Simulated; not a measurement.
# LaNi2As2: elastic constants, part 2 of 4

Aim: for LaNi2As2, find the equilibrium cell, tighten the relaxation for response calculations and get the elastic tensor.

DFT PBEsol, scalar-relativistic, plane waves, PAW. Earlier steps stand in the parts before.

**3. The relaxation**

input.yaml

```yaml
crystal:
  lattice:
    - [-2.0553376152, 2.0553376152, 5.0182108307]
    - [2.0553376152, -2.0553376152, 5.0182108307]
    - [2.0553376152, 2.0553376152, -5.0182108307]
  atoms:
    - { symbol: La, position: [0.0, 0.0, 0.0] }
    - { symbol: Ni, position: [0.25, 0.75, 0.5] }
    - { symbol: Ni, position: [0.75, 0.25, 0.5] }
    - { symbol: As, position: [0.63816086, 0.63816086, 0.0] }
    - { symbol: As, position: [0.36183914, 0.36183914, 0.0] }
basis:
  ecutwfc: 420
kpoints:
  mp_grid: { grid: [12, 12, 12] }
hamiltonian:
  xc: pbesol
scf:
  occupations: { method: gaussian, width: 0.1 }
output:
  forces: true
  stress: true
  eigenvalues: true
relax:
  adjacent_minimum: "off"
  f_tol: 0.005
  max_steps: 80
  cell: { stress_tol: 0.05 }
```

On the command line:

```sh
dft run input.yaml --threads 2 --pin off --max-ram 5120MiB --backend cpu --events-out ev --progress --plain --runs-dir out
```

What it wrote:

```text
Warning: RAYON_NUM_THREADS=2 ignored (pool sized by the plan → 2); use --threads N
Engine: dft, aarch64-unknown-linux-gnu
Pseudopotentials: kind: paw
Pseudopotential: La, paw, valence charge 11, recommended cutoff 420 eV (normal), La.paw
Pseudopotential: Ni, paw, valence charge 18, recommended cutoff 420 eV (normal), Ni.paw
Pseudopotential: As, paw, valence charge 15, recommended cutoff 420 eV (normal), As.paw
Functional definition: PBEsol
  exchange = pbesol_x
  correlation = pbesol_c
Crystal: 5 atoms, lattice volume = 84.796 Å³
Basis set: ecut = 420 eV, 1677 PW (Γ), exchange–correlation on 80×80×80 points (8 copies of the dense FFT grid, shifted against one another)
Bands: 47, of which v1, the nominal top of the filled ones, is band 39 counted from 1 (38 counted from 0)
Symmetry: 16 space group operations
Space group: I4/mmm (ITA 139), of the structure as read, at distance tolerance 4.4e-5 Å
k-points: 163 of 1728
Non-local potential: La, projectors of the file, l = 0: 3, l = 1: 2, l = 2: 2, l = 3: 3
Non-local potential: Ni, projectors of the file, l = 0: 3, l = 1: 2, l = 2: 3, l = 3: 1
Non-local potential: As, projectors of the file, l = 0: 2, l = 1: 2, l = 2: 3, l = 3: 1
PAW form: soft (Blöchl's): semilocal exchange-correlation on the pseudo side does not see the compensation charge
PAW frozen core: La, regenerated for the run's functional, and the local potential with it (the file was generated under x = pbe(κ = 0.804, μ = 0.2195149727645171), c = pbe(β = 0.06672455060314922))
PAW frozen core: Ni, regenerated for the run's functional, and the local potential with it (the file was generated under x = pbe(κ = 0.804, μ = 0.2195149727645171), c = pbe(β = 0.06672455060314922))
PAW frozen core: As, regenerated for the run's functional, and the local potential with it (the file was generated under x = pbe(κ = 0.804, μ = 0.2195149727645171), c = pbe(β = 0.06672455060314922))
PAW one-centre angular grid: La, 590 points (default); XC on 64 Gauss nodes
PAW one-centre angular grid: Ni, 590 points (default); XC on 64 Gauss nodes
PAW one-centre angular grid: As, 590 points (default); XC on 64 Gauss nodes
Initial density: superposition of atomic densities (neutral atoms: chi_scale 0, normalization atom), corrected by the library's trained network
Initial wavefunctions: pseudopotential atomic-orbital guess
Functional: x = pbesol(κ = 0.804, μ = 0.12345679012345678), c = pbesol(β = 0.046)
SCF iter   1: F=—  HF=-27401.675039 eV  |F-HF|=—  |Δ(HF+E_count)|=         —  Δρ=1.36e-2  dr2=9.66e-2  ethr=1.77e-3  ⟨swp⟩=5.7  Hψ=26320  notcnv=0
preconditioner: auto → Kerker (q_TF=auto, 2.685 Å⁻¹)  [metal: Δε(μ)=0.008 eV  Ē_g=7.621 eV  σ=0.100 eV  W_gap=0.05  n_scr=32 (ndim 8)  ℏωp=25.2 eV  f_vac=0.000  D(μ)=2.15/eV (n_scr^D=10)]
SCF iter   2: F=—  HF=-27401.660525 eV  |F-HF|=—  |Δ(HF+E_count)|=   1.45e-2  Δρ=1.98e-3  dr2=4.03e-3  ethr=1.25e-4  ⟨swp⟩=2.0  Hψ=15624  notcnv=0  defer=102
SCF iter   3: F=—  HF=-27401.659783 eV  |F-HF|=—  |Δ(HF+E_count)|=   7.42e-4  Δρ=1.13e-3  dr2=1.57e-3  ethr=5.23e-6  ⟨swp⟩=1.8  Hψ=7675  notcnv=0  defer=102
SCF iter   4: F=—  HF=-27401.659421 eV  |F-HF|=—  |Δ(HF+E_count)|=   3.62e-4  Δρ=4.49e-4  dr2=1.69e-4  ethr=2.04e-6  ⟨swp⟩=2.0  Hψ=10890  notcnv=0  defer=102
SCF iter   5: F=—  HF=-27401.659400 eV  |F-HF|=—  |Δ(HF+E_count)|=   2.08e-5  Δρ=8.23e-5  dr2=4.29e-6  ethr=2.19e-7  ⟨swp⟩=2.0  Hψ=10790  notcnv=0  defer=102
SCF iter   6: F=—  HF=-27401.659403 eV  |F-HF|=—  |Δ(HF+E_count)|=   3.17e-6  Δρ=3.09e-5  dr2=7.46e-7  ethr=5.57e-9  ⟨swp⟩=2.0  Hψ=12895  notcnv=0  defer=102
SCF iter   7: F=—  HF=-27401.659403 eV  |F-HF|=—  |Δ(HF+E_count)|=   7.34e-8  Δρ=1.62e-5  dr2=2.34e-7  ethr=9.68e-10  ⟨swp⟩=2.0  Hψ=12397  notcnv=0  defer=102
SCF iter   8: F=-27401.659403 eV  HF=-27401.659403 eV  |F-HF|=8.73e-10  |Δ(HF+E_count)|=   6.99e-8  Δρ=3.55e-6  dr2=8.39e-9  ethr=1.30e-10  ⟨swp⟩=8.8  Hψ=33531  notcnv=0
SCF 1 converged in 8 iterations: F = -27401.659403 eV  dr2 = 8.39e-9
relax step   1: F+E_penalty+E_count = -27401.65940327 eV  Δ(F+E_penalty+E_count) = +0.000e0 eV  max|allowed force component| = 3.077e-1 eV/Å  Δτ_max = 0.0000 Å  P = -0.906 GPa  Ω = 84.796 Å³  (8 SCF iters, dr2 threshold 1.00e-7 eV, accepted)
Crystal: 5 atoms, lattice volume = 83.003 Å³
Basis set: ecut = 420 eV, 1653 PW (Γ), exchange–correlation on 80×80×80 points (8 copies of the dense FFT grid, shifted against one another)
Initial density: handed on by an earlier stage of this run
Initial wavefunctions: those handed on with the density
iter 1 solved again at ethr=1.36e-5 eV; its pass at ethr=3.10e-3 eV (dr2=1.05e-2 eV) is discarded
SCF iter   1: F=—  HF=-27401.676255 eV  |F-HF|=—  |Δ(HF+E_count)|=         —  Δρ=3.62e-3  dr2=1.06e-2  ethr=1.36e-5  ⟨swp⟩=2.0  Hψ=35406  notcnv=0
preconditioner: auto → Kerker (q_TF=auto, 2.694 Å⁻¹)  [metal: Δε(μ)=0.003 eV  Ē_g=7.734 eV  σ=0.100 eV  W_gap=0.02  n_scr=32 (ndim 8)  ℏωp=25.5 eV  f_vac=0.000  D(μ)=1.78/eV (n_scr^D=10)]
SCF iter   2: F=—  HF=-27401.674394 eV  |F-HF|=—  |Δ(HF+E_count)|=   1.86e-3  Δρ=1.81e-3  dr2=3.30e-3  ethr=1.36e-5  ⟨swp⟩=1.6  Hψ=7825  notcnv=0
SCF iter   3: F=—  HF=-27401.673511 eV  |F-HF|=—  |Δ(HF+E_count)|=   8.84e-4  Δρ=6.60e-4  dr2=3.41e-4  ethr=4.28e-6  ⟨swp⟩=2.0  Hψ=10574  notcnv=0
SCF iter   4: F=—  HF=-27401.673439 eV  |F-HF|=—  |Δ(HF+E_count)|=   7.22e-5  Δρ=1.76e-4  dr2=2.13e-5  ethr=4.42e-7  ⟨swp⟩=2.0  Hψ=13133  notcnv=0
SCF iter   5: F=—  HF=-27401.673432 eV  |F-HF|=—  |Δ(HF+E_count)|=   6.11e-6  Δρ=3.45e-5  dr2=1.17e-6  ethr=2.77e-8  ⟨swp⟩=2.0  Hψ=11296  notcnv=0
SCF iter   6: F=-27401.673432 eV  HF=-27401.673432 eV  |F-HF|=1.50e-7  |Δ(HF+E_count)|=   2.56e-7  Δρ=1.18e-5  dr2=1.52e-7  ethr=6.49e-10  ⟨swp⟩=7.1  Hψ=36037  notcnv=0
SCF 2 converged in 6 iterations: F = -27401.673432 eV  dr2 = 1.52e-7
relax step   2: F+E_penalty+E_count = -27401.67343204 eV  Δ(F+E_penalty+E_count) = -1.403e-2 eV  max|allowed force component| = 5.227e-2 eV/Å  Δτ_max = 0.0356 Å  P = +0.936 GPa  Ω = 83.003 Å³  energy of the carried Pulay correction = +3.235e-4 eV  (6 SCF iters, dr2 threshold 5.00e-7 eV, accepted)
Crystal: 5 atoms, lattice volume = 83.491 Å³
iter 1 solved again at ethr=3.95e-7 eV; its pass at ethr=3.10e-3 eV (dr2=3.04e-4 eV) is discarded
SCF iter   1: F=—  HF=-27401.675082 eV  |F-HF|=—  |Δ(HF+E_count)|=         —  Δρ=5.59e-4  dr2=3.29e-4  ethr=3.95e-7  ⟨swp⟩=2.3  Hψ=33102  notcnv=0
preconditioner: auto → Kerker (q_TF=auto, 2.692 Å⁻¹)  [metal: Δε(μ)=0.014 eV  Ē_g=7.729 eV  σ=0.100 eV  W_gap=0.08  n_scr=32 (ndim 8)  ℏωp=25.4 eV  f_vac=0.000  D(μ)=1.86/eV (n_scr^D=10)]
SCF iter   2: F=—  HF=-27401.675034 eV  |F-HF|=—  |Δ(HF+E_count)|=   4.88e-5  Δρ=2.27e-4  dr2=8.58e-5  ethr=3.95e-7  ⟨swp⟩=1.8  Hψ=7953  notcnv=0
SCF iter   3: F=—  HF=-27401.675011 eV  |F-HF|=—  |Δ(HF+E_count)|=   2.28e-5  Δρ=8.38e-5  dr2=9.88e-6  ethr=1.11e-7  ⟨swp⟩=2.0  Hψ=10404  notcnv=0
SCF iter   4: F=—  HF=-27401.675008 eV  |F-HF|=—  |Δ(HF+E_count)|=   2.58e-6  Δρ=4.04e-5  dr2=1.08e-6  ethr=1.28e-8  ⟨swp⟩=2.0  Hψ=11999  notcnv=0
iter 5 did not close the SCF: its close was put off for the readings that it lacked (scf_convergence_deferred on its scf_iter line)
SCF iter   5: F=-27401.675008 eV  HF=-27401.675008 eV  |F-HF|=7.65e-8  |Δ(HF+E_count)|=   2.21e-7  Δρ=1.01e-5  dr2=9.80e-8  ethr=1.41e-9  ⟨swp⟩=2.0  Hψ=11768  notcnv=0
SCF iter   6: F=-27401.675008 eV  HF=-27401.675008 eV  |F-HF|=2.97e-8  |Δ(HF+E_count)|=   5.11e-9  Δρ=5.08e-6  dr2=2.82e-8  ethr=1.27e-10  ⟨swp⟩=2.8  Hψ=25725  notcnv=0
SCF 3 converged in 6 iterations: F = -27401.675008 eV  dr2 = 2.82e-8
relax step   3: F+E_penalty+E_count = -27401.67500811 eV  Δ(F+E_penalty+E_count) = -1.576e-3 eV  max|allowed force component| = 3.303e-2 eV/Å  Δτ_max = 0.0014 Å  P = +0.182 GPa  Ω = 83.491 Å³  energy of the carried Pulay correction = +2.347e-4 eV  (6 SCF iters, dr2 threshold 5.00e-7 eV, accepted)
Crystal: 5 atoms, lattice volume = 83.585 Å³
Basis set: ecut = 420 eV, 1661 PW (Γ), exchange–correlation on 80×80×80 points (8 copies of the dense FFT grid, shifted against one another)
iter 1 solved again at ethr=4.33e-7 eV; its pass at ethr=3.10e-3 eV (dr2=3.34e-4 eV) is discarded
SCF iter   1: F=—  HF=-27401.675174 eV  |F-HF|=—  |Δ(HF+E_count)|=         —  Δρ=6.42e-4  dr2=3.26e-4  ethr=4.33e-7  ⟨swp⟩=2.0  Hψ=32581  notcnv=0
preconditioner: auto → Kerker (q_TF=auto, 2.691 Å⁻¹)  [metal: Δε(μ)=0.014 eV  Ē_g=7.719 eV  σ=0.100 eV  W_gap=0.08  n_scr=32 (ndim 8)  ℏωp=25.4 eV  f_vac=0.000  D(μ)=1.83/eV (n_scr^D=10)]
SCF iter   2: F=—  HF=-27401.675150 eV  |F-HF|=—  |Δ(HF+E_count)|=   2.39e-5  Δρ=1.70e-4  dr2=3.99e-5  ethr=4.23e-7  ⟨swp⟩=2.0  Hψ=8614  notcnv=0
SCF iter   3: F=—  HF=-27401.675138 eV  |F-HF|=—  |Δ(HF+E_count)|=   1.17e-5  Δρ=9.33e-5  dr2=1.30e-5  ethr=5.18e-8  ⟨swp⟩=2.1  Hψ=11647  notcnv=0
SCF iter   4: F=—  HF=-27401.675136 eV  |F-HF|=—  |Δ(HF+E_count)|=   1.75e-6  Δρ=3.15e-5  dr2=9.78e-7  ethr=1.69e-8  ⟨swp⟩=2.0  Hψ=10580  notcnv=0
iter 5 did not close the SCF: its close was put off for the readings that it lacked (scf_convergence_deferred on its scf_iter line)
SCF iter   5: F=-27401.675136 eV  HF=-27401.675136 eV  |F-HF|=3.04e-8  |Δ(HF+E_count)|=   2.45e-7  Δρ=7.74e-6  dr2=6.65e-8  ethr=1.27e-9  ⟨swp⟩=2.0  Hψ=11514  notcnv=0
SCF iter   6: F=-27401.675136 eV  HF=-27401.675136 eV  |F-HF|=9.02e-9  |Δ(HF+E_count)|=  4.15e-10  Δρ=2.55e-6  dr2=8.45e-9  ethr=8.63e-11  ⟨swp⟩=3.0  Hψ=27941  notcnv=0
SCF 4 converged in 6 iterations: F = -27401.675136 eV  dr2 = 8.45e-9
relax step   4: F+E_penalty+E_count = -27401.67513616 eV  Δ(F+E_penalty+E_count) = -1.281e-4 eV  max|allowed force component| = 1.555e-2 eV/Å  Δτ_max = 0.0034 Å  P = -0.060 GPa  Ω = 83.585 Å³  energy of the carried Pulay correction = +2.177e-4 eV  (6 SCF iters, dr2 threshold 1.44e-7 eV, accepted)
Crystal: 5 atoms, lattice volume = 83.561 Å³
iter 1 solved again at ethr=4.00e-9 eV; its pass at ethr=3.10e-3 eV (dr2=3.08e-6 eV) is discarded
SCF iter   1: F=—  HF=-27401.675163 eV  |F-HF|=—  |Δ(HF+E_count)|=         —  Δρ=9.74e-5  dr2=3.27e-6  ethr=4.00e-9  ⟨swp⟩=2.1  Hψ=32330  notcnv=0
preconditioner: auto → Kerker (q_TF=auto, 2.691 Å⁻¹)  [metal: Δε(μ)=0.016 eV  Ē_g=7.718 eV  σ=0.100 eV  W_gap=0.09  n_scr=32 (ndim 8)  ℏωp=25.4 eV  f_vac=0.000  D(μ)=1.83/eV (n_scr^D=10)]
SCF iter   2: F=—  HF=-27401.675164 eV  |F-HF|=—  |Δ(HF+E_count)|=   9.63e-7  Δρ=4.20e-5  dr2=5.81e-7  ethr=4.00e-9  ⟨swp⟩=2.0  Hψ=8855  notcnv=0
SCF iter   3: F=—  HF=-27401.675164 eV  |F-HF|=—  |Δ(HF+E_count)|=   1.21e-7  Δρ=1.50e-5  dr2=9.91e-8  ethr=7.54e-10  ⟨swp⟩=2.5  Hψ=13011  notcnv=0
SCF iter   4: F=—  HF=-27401.675164 eV  |F-HF|=—  |Δ(HF+E_count)|=   1.66e-8  Δρ=4.90e-6  dr2=2.66e-8  ethr=1.29e-10  ⟨swp⟩=2.0  Hψ=11763  notcnv=0
iter 5 did not close the SCF: its close was put off for the readings that it lacked (scf_convergence_deferred on its scf_iter line)
SCF iter   5: F=-27401.675164 eV  HF=-27401.675164 eV  |F-HF|=2.21e-9  |Δ(HF+E_count)|=   2.40e-9  Δρ=1.33e-6  dr2=2.02e-9  ethr=3.46e-11  ⟨swp⟩=1.7  Hψ=8135  notcnv=0
SCF iter   6: F=-27401.675164 eV  HF=-27401.675164 eV  |F-HF|=5.09e-11  |Δ(HF+E_count)|=  2.80e-10  Δρ=3.11e-7  dr2=1.05e-10  ethr=2.63e-12  ⟨swp⟩=2.8  Hψ=24271  notcnv=0
SCF 5 converged in 6 iterations: F = -27401.675164 eV  dr2 = 1.05e-10
relax step   5: F+E_penalty+E_count = -27401.67516400 eV  Δ(F+E_penalty+E_count) = -2.784e-5 eV  max|allowed force component| = 5.530e-4 eV/Å  Δτ_max = 0.0012 Å  P = -0.002 GPa  Ω = 83.561 Å³  energy of the carried Pulay correction = +2.220e-4 eV  (6 SCF iters, dr2 threshold 1.51e-8 eV, accepted)
Initial wavefunctions: pseudopotential atomic-orbital guess (no wavefunctions were taken with the density)
iter 1 solved again at ethr=2.07e-7 eV; its pass at ethr=3.10e-3 eV (dr2=1.60e-4 eV) is discarded
SCF iter   1: F=—  HF=-27401.674942 eV  |F-HF|=—  |Δ(HF+E_count)|=         —  Δρ=1.43e-5  dr2=2.57e-8  ethr=2.07e-7  ⟨swp⟩=3.8  Hψ=47707  notcnv=0
eigensolver tolerance schedule: the retry pair's looser diagonalisation over-reported the residual by 6200.36 of it (diagonalisation noise at 0.71 of the residual, at the tolerance the schedule requests for it); recorded, not acted on — ethr = c·dr2/N_el stays at c = 1.0e-1
SCF iter   2: F=—  HF=-27401.674945 eV  |F-HF|=—  |Δ(HF+E_count)|=   2.23e-6  Δρ=1.04e-5  dr2=5.64e-8  ethr=3.34e-11  ⟨swp⟩=3.5  Hψ=17731  notcnv=0
SCF iter   3: F=—  HF=-27401.674945 eV  |F-HF|=—  |Δ(HF+E_count)|=   2.86e-9  Δρ=4.30e-6  dr2=7.75e-9  ethr=3.34e-11  ⟨swp⟩=2.0  Hψ=8932  notcnv=0
SCF iter   4: F=—  HF=-27401.674945 eV  |F-HF|=—  |Δ(HF+E_count)|=   1.18e-9  Δρ=8.17e-7  dr2=2.99e-10  ethr=1.01e-11  ⟨swp⟩=2.0  Hψ=10031  notcnv=0
SCF iter   5: F=—  HF=-27401.674945 eV  |F-HF|=—  |Δ(HF+E_count)|=  1.09e-11  Δρ=4.57e-7  dr2=1.26e-10  ethr=1.00e-12  ⟨swp⟩=2.6  Hψ=13727  notcnv=0
SCF iter   6: F=-27401.674945 eV  HF=-27401.674945 eV  |F-HF|=0.00e0  |Δ(HF+E_count)|=  2.55e-11  Δρ=1.07e-7  dr2=5.23e-12  ethr=1.00e-12  ⟨swp⟩=4.0  Hψ=30937  notcnv=0
SCF 6 converged in 6 iterations: F = -27401.674945 eV  dr2 = 5.23e-12
relax step   6: F+E_penalty+E_count = -27401.67494463 eV  Δ(F+E_penalty+E_count) = +2.194e-4 eV  max|allowed force component| = 5.291e-4 eV/Å  Δτ_max = 0.0000 Å  P = -0.001 GPa  Ω = 83.561 Å³  stress off target by 4.45e-3 GPa  SCF on the basis re-selected at this cell (its energy is not comparable with the rows above)  (6 SCF iters)
basis re-selected at this cell: Δ(F+E_penalty+E_count) = +2.194e-4 eV, ΔP = +0.001 GPa vs the last step (what re-selecting the basis moved, of the pressure what is left beyond the Pulay correction that the steps carried, after the strain that the cell walked since its last selection, with what the two solves' SCF thresholds leave and, on support functions, any second-order correction that the steps lacked; it is no measure of the basis error at this ecutwfc). This SCF's stress stands 4.45e-3 GPa from its target on what of the cell is left free (relax.cell.stress_tol is 5.00e-2 GPa) and its largest allowed force component is 5.29e-4 eV/Å (relax.f_tol is 5.00e-3 eV/Å): within both
SCF converged after 6 iterations
Free energy (F): -27401.674945 eV
Harris-Foulkes:  -27401.674945 eV  (|F-HF|=0.00e0)
Internal energy: -27401.665780 eV  (E = F + TS)
E sigma→0 (E₀):  -27401.670362 eV
Entropy (-TS):   -0.009165 eV (-1.833 meV/atom)
Fermi energy:    15.616712 eV
--- Per-component energies (eV) ---
  E_band       = -977.494093
  E_kinetic    = 975.659975
  E_local      = -12692.499412  (includes V_loc(G=0)·N_el)
  E_nonlocal   = 46.543501
  E_hartree    = 5947.388565
  E_xc         = -468.239214
  E_vxc        = -529.299292  (∫ρ·V_xc dr)
  E_paw        = -12117.494904  (= ΣΔE_a)
  E_vpaw       = -672.677248  (= ΣTr[D̂ρ^β])
  E_aug_tail   = 0.000929  (compensation charges beyond the density's cutoff)
  E_ewald      = -9095.522166
  E_core_change = 2.496945  (= ΣΔE_core)
  E_smearing   = -0.009165  (= −TS)
  E_closure    = -0.000000  (closes the sum)
  Σ components = -27401.674945   (vs F -27401.674945, Δ=0.00e0)
--- Forces (eV/Å), atoms counted from 1 ---
  atom   1  La     0.00000000     0.00000000     0.00000000
  atom   2  Ni    -0.00000000     0.00000000     0.00000000
  atom   3  Ni    -0.00000000    -0.00000000     0.00000000
  atom   4  As    -0.00000000     0.00000000     0.00052913
  atom   5  As    -0.00000000     0.00000000    -0.00052913
  max |Σ_I F_I| component: 1.13e-17 eV/Å
--- Stress (GPa, compression-positive) ---
        0.001146       0.000000       0.000000
        0.000000       0.001146      -0.000000
        0.000000       0.000000      -0.004452
  P = ⅓ Tr σ = -0.0007 GPa (-0.007 kbar)
--- Band table (eV; the first three rows and the last of 163) ---
  k-point 0: bands = ["-87.2653", "-87.2625", "-47.8788", "-47.8750", "-47.8237", "-47.8237", "-47.8036", "-47.8036", "-20.4195", "-20.3844", "-20.3844", "-20.3692", "-20.3692", "-20.3673", "-20.3060", "-20.3056", "-20.2988", "-20.2947", "-16.7510", "-0.6673", "-0.4354", "-0.4354", "2.1576", "5.1553", "8.9314", "11.7651", "11.7651", "11.9633", "11.9633", "12.6909", "12.7122", "13.6956", "13.8847", "13.9960", "13.9960", "14.1234", "14.6146", "14.7315", "16.0537", "16.0537", "17.1941", "17.9310", "18.0186", "18.0983", "18.0983", "18.5324", "18.5324"]
  k-point 1: bands = ["-87.2652", "-87.2626", "-47.8787", "-47.8751", "-47.8238", "-47.8222", "-47.8051", "-47.8035", "-20.4195", "-20.3847", "-20.3845", "-20.3693", "-20.3691", "-20.3672", "-20.3060", "-20.3055", "-20.2988", "-20.2948", "-16.7468", "-0.6548", "-0.5219", "-0.4624", "2.3281", "5.1040", "9.0402", "11.4870", "11.6623", "11.7790", "12.0549", "12.7548", "12.7877", "13.6843", "13.8735", "13.9665", "13.9708", "14.0526", "14.6089", "14.7919", "15.6495", "16.3161", "17.4018", "17.9263", "18.0269", "18.0803", "18.0828", "18.2256", "18.5802"]
  k-point 2: bands = ["-87.2649", "-87.2629", "-47.8783", "-47.8754", "-47.8243", "-47.8182", "-47.8092", "-47.8032", "-20.4195", "-20.3855", "-20.3846", "-20.3696", "-20.3688", "-20.3670", "-20.3058", "-20.3050", "-20.2988", "-20.2951", "-16.7355", "-0.6946", "-0.6227", "-0.5353", "2.7177", "4.9894", "9.2447", "10.9878", "11.0049", "11.8276", "12.2391", "12.8672", "12.9639", "13.6703", "13.8050", "13.8854", "13.8984", "13.9131", "14.6330", "14.8659", "15.1889", "16.9104", "17.7571", "17.8591", "18.0217", "18.0218", "18.0249", "18.1155", "18.2748"]
  k-point 162: bands = ["-87.2653", "-87.2625", "-47.8789", "-47.8750", "-47.8237", "-47.8237", "-47.8036", "-47.8036", "-20.4206", "-20.3864", "-20.3864", "-20.3672", "-20.3672", "-20.3662", "-20.3075", "-20.3042", "-20.2970", "-20.2966", "-16.7480", "-0.9236", "-0.4393", "-0.4393", "3.2568", "3.8339", "10.3734", "11.6517", "11.6517", "11.9018", "11.9018", "12.3590", "12.7168", "12.8666", "14.1335", "14.3643", "14.3643", "14.7315", "15.1818", "15.6540", "16.0100", "17.4047", "17.4083", "17.4083", "17.6508", "17.6508", "17.7291", "17.9764", "18.2845"]
--- Relaxed structure (5 steps of the walk, 5 accepted, 1 SCFs on fresh bases) ---
  F+E_penalty+E_count = -27401.67494463 eV   max|allowed force component| = 5.291e-4 eV/Å   (the final SCF, on the basis selected at the relaxed cell)
  cell:  # Å, volume = 83.5614 Å³
    - [-2.04868604542843, 2.04868604542843, 4.97731463123684]
    - [2.04868604542843, -2.04868604542843, 4.97731463123684]
    - [2.04868604542843, 2.04868604542843, -4.97731463123684]
  atoms:
    - { symbol: La, position: [-1.0029237427260234e-35, 7.613435711204849e-35, 6.610511968478826e-35] }
    - { symbol: Ni, position: [0.25, 0.75, 0.5] }
    - { symbol: Ni, position: [0.75, 0.25, 0.5] }
    - { symbol: As, position: [0.6345340633858623, 0.6345340633858623, -3.80358522957369e-36] }
    - { symbol: As, position: [0.3654659366141377, 0.3654659366141377, 6.207465525889394e-36] }
```

Wall time 1.7 min (2 threads of Arm Neoverse V2, shared host); peak memory 0.78 GiB.

Relaxation path:

| step | E - E(step 1) (eV/cell) | largest force component (eV/Å) | pressure (GPa) | volume (Å³) |
| --- | --- | --- | --- | --- |
| 1 | 0.0000 | 0.3077 | -0.91 | 84.80 |
| 2 | -0.0140 | 0.0523 | 0.94 | 83.00 |
| 3 | -0.0156 | 0.0330 | 0.18 | 83.49 |
| 4 | -0.0157 | 0.0155 | -0.06 | 83.59 |
| 5 | -0.0158 | 0.0006 | 0.00 | 83.56 |
| 6 | -0.0155 | 0.0005 | 0.00 | 83.56 |

Step 1 is the start. Step 6 repeats the geometry before it on a plane-wave basis chosen anew for that cell, so its energy need not be comparable with the rows above.

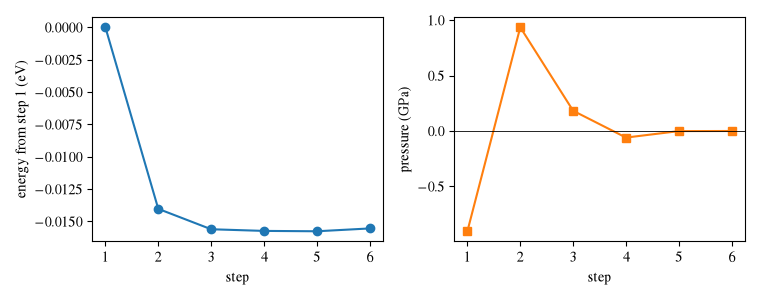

Energy and pressure along the relaxation.

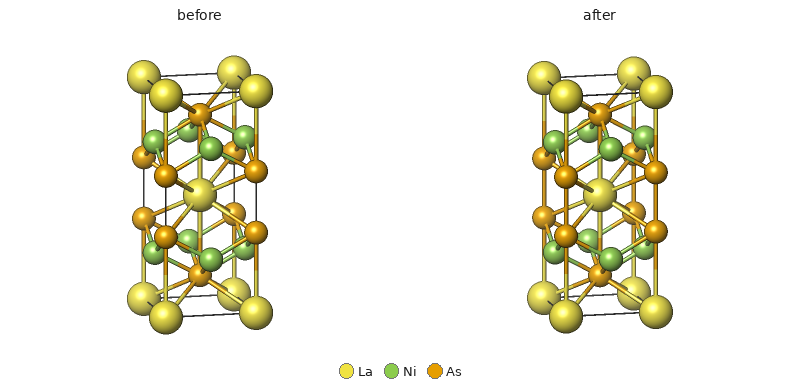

Before and after, at one scale.

Lengths and angles in the start's conventional setting:

|  | before | after | change |
| --- | --- | --- | --- |
| a (Å) | 4.111 | 4.097 | -0.3 % |
| b (Å) | 4.111 | 4.097 | -0.3 % |
| c (Å) | 10.036 | 9.955 | -0.8 % |
| volume (Å³/atom) | 16.96 | 16.71 | -1.5 % |
| shortest distance (Å) | 2.342 | 2.349 | +0.3 % |
| space group (0.01 Å) | I4/mmm | I4/mmm | same |

The run keeps the 16 symmetry operations of the start, so it could not have lowered the symmetry.

(Part 2 of 4 ends here.)
